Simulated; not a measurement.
**Single-point calculation of CH6FSSi (charge −1)**

- system: CH6FSSi, charge −1
- method: RKS PBE0-D4/def2-TZVPPD

The geometry is the product side of a reaction. The reaction was set up to form C2–S4 and to break F1–C2 (atoms counted from 1 in the order of the input); sticks are drawn by distance alone. The geometry comes from this level: PBE0-D4/def2-TZVPD.

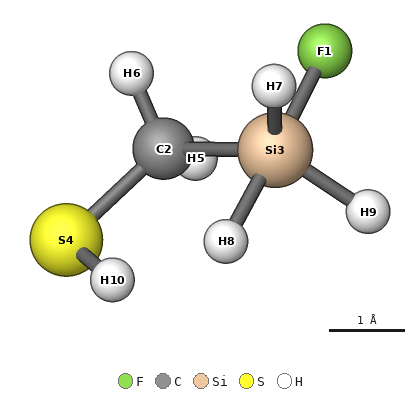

Figure 1. The input geometry (ball-and-stick view, seen at a tilt; atoms are numbered from 1 in the order of the input). Bond lengths as drawn: C–H 1.09 Å, C–S 1.80 Å, C–Si 1.94 Å, F–Si 1.74 Å, H–S 1.36 Å and H–Si 1.51 to 1.60 Å.

**Input file**
```yaml
crystal:
  periodic: [false, false, false]
  atoms:
    - {symbol: F, position_ang: [-0.031004, -1.212976, -1.788923]}
    - {symbol: C, position_ang: [-0.904910, -0.314284, 0.421019]}
    - {symbol: Si, position_ang: [0.654798, -0.041104, -0.707737]}
    - {symbol: S, position_ang: [-0.984377, 0.646453, 1.942018]}
    - {symbol: H, position_ang: [-0.937836, -1.380165, 0.659871]}
    - {symbol: H, position_ang: [-1.781135, -0.096895, -0.194802]}
    - {symbol: H, position_ang: [0.649610, 0.993622, -1.810962]}
    - {symbol: H, position_ang: [1.238385, 1.031736, 0.325539]}
    - {symbol: H, position_ang: [1.892431, -0.896300, -0.550671]}
    - {symbol: H, position_ang: [0.203937, 1.269912, 1.704749]}
basis:
  gaussian: {orbitals: "def2-TZVPPD.json"}
total_charge: -1
hamiltonian: {xc: pbe0, dispersion: d4}
output: {orbitals: {seedname: orbitals}}
```

Launched with:
```bash
dft run in.yaml --threads 8 --pin off --events-out ev --progress --plain --max-ram 19148MiB
```

**Log**
```
Functional definition: PBE0
  name "PBE0"
  cite "Adamo & Barone, J. Chem. Phys. 110, 6158 (1999) doi:10.1063/1.478522"
  cite "Perdew, Burke & Ernzerhof, Phys. Rev. Lett. 77, 3865 (1996) doi:10.1103/PhysRevLett.77.3865"
  parent pbe
  parameter a = 0.25
  parameter kappa = 0.804
  parameter beta = 0.06672455060314922
  exchange = (1 - a)*pbe_x(kappa = kappa, mu = beta*pi^2/3) + a*exact_x
  correlation = pbe_c(beta = beta)
1403 factors; their error is unknown
mean field evaluation 1: about -22556.1027 eV, gradient 2.8e1 eV
mean field evaluation 2: about -22555.3292 eV, gradient 3.2e1 eV
mean field evaluation 4: about -22557.9190 eV, gradient 8.9e-1 eV
mean field evaluation 8: about -22557.9196 eV, gradient 2.7e-2 eV
mean field evaluation 16: about -22557.9643 eV, gradient 5.0e-5 eV
mean field -22557.96430483 eV, -828.9898978653 hartree, gradient 5.0e-5 eV, S^2 0.000000; 0 other end points of the search recorded, 0 dependent functions left out
reference -22557.96435468 eV, -828.9898996970 hartree; 26, 26 occupied and 252, 252 virtual orbitals, 1403 factors
Total energy: -22558.16865865 eV, -828.9974077295 hartree
```

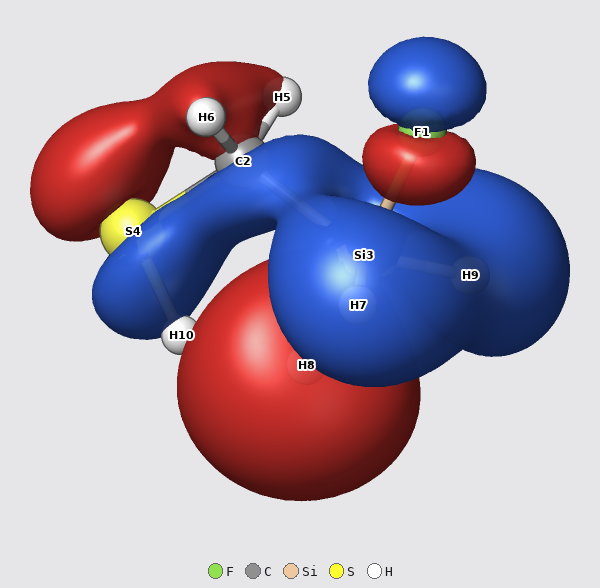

Figure 2. The HOMO at ±0.06 Å⁻³ᐟ² (blue and red are the two phases), seen at a tilt. By Hirshfeld shares it lies mainly on H8 (35 %), Si3 (25 %), H7 (10 %) and H9 (10 %). Its energy is −2.11 eV.

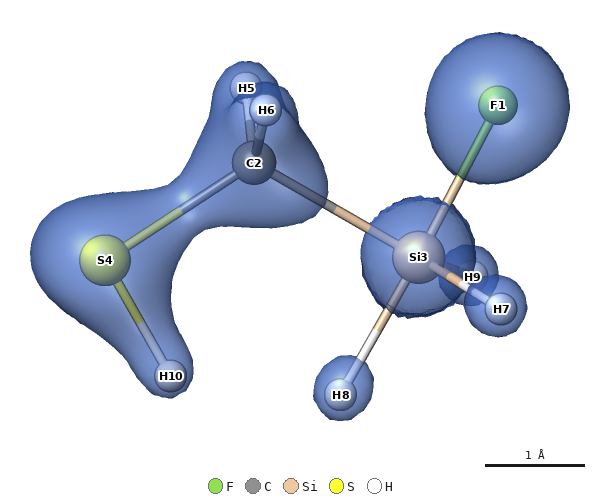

Figure 3. Isosurface of the electron density at 1 e/Å³ (blue), seen face on. At this value the surface falls into six separate pieces. It is pinched off along the Si–F (1.74 Å) and C–Si (1.94 Å) contacts. On the grid the lowest density along these lines, outside the cores, is 0.7 e/Å³ (Si–F, 1.74 Å), 1.2 e/Å³ (C–S, 1.80 Å), 0.71 e/Å³ (C–Si, 1.94 Å) and 1.9 e/Å³ (C–H, 1.09 Å).

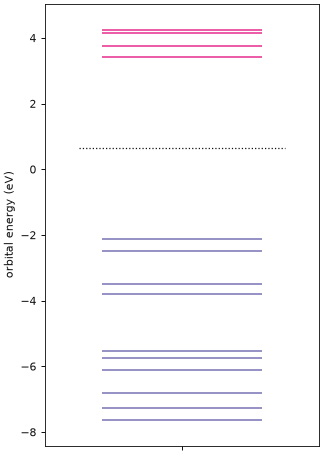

Figure 4. Orbital energies near the frontier; the dotted line parts filled from empty levels, and levels within 0.02 eV of each other stand side by side. Highest filled −2.11 eV, lowest empty 3.42 eV, 5.53 eV apart.

**Key numbers**

| quantity | value |
| --- | --- |
| outcome | converged |
| total energy | −22558.1687 eV |
| mean-field energy | −22557.9644 eV |
| dispersion energy | −0.2043 eV |
| SCF solution under orbital rotations | stable |
| HOMO | −2.11 eV |
| LUMO | 3.42 eV |
| hardware | 8 threads of Intel Xeon, 31 GiB of memory available, shared host |
| wall time | 1.3 s (CPU time 7.9 s) |
| peak memory | 0.77 GiB |
